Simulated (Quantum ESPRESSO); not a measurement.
# Which axis? Three views of Al₂ZnSe₄

Al₂ZnSe₄ in the tetragonal space group I4̄; a = 5.443 Å and c = 10.696 Å. Cell and atoms were relaxed with PBEsol with D3(BJ) dispersion in Quantum ESPRESSO.

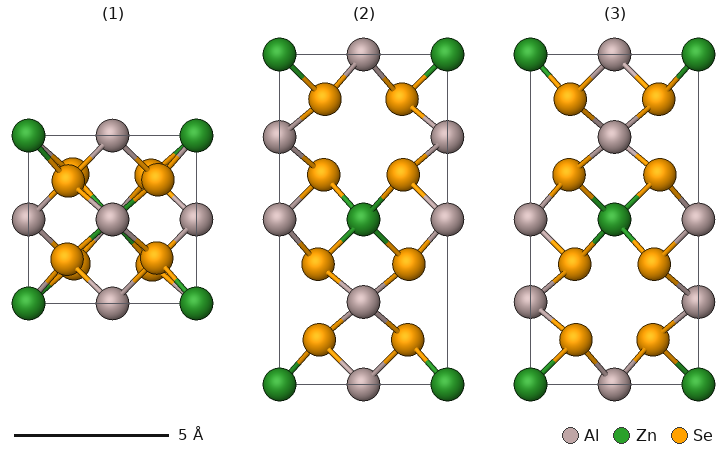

## Questions

1. Which panel looks down c?

## Answers

1. Panel (1). Down c the outline of a tetragonal cell is a square, 5.44 Å on a side. The other two show rectangles of 5.44 by 10.70 Å.

Atoms that lie behind one another merge in such a view: the 27 balls drawn show at 20 places down a, 20 places down b and 17 places down c.

The run (Quantum ESPRESSO's pw.x, cell relaxation, PBEsol+D3(BJ), Al2ZnSe4, 7 atoms, k-mesh 6×6×6, cutoff 612.3 eV) took 9.3 min on 4 MPI ranks of Arm Neoverse V2, shared host.

[This study's Quantum ESPRESSO runs used version 7.5.]
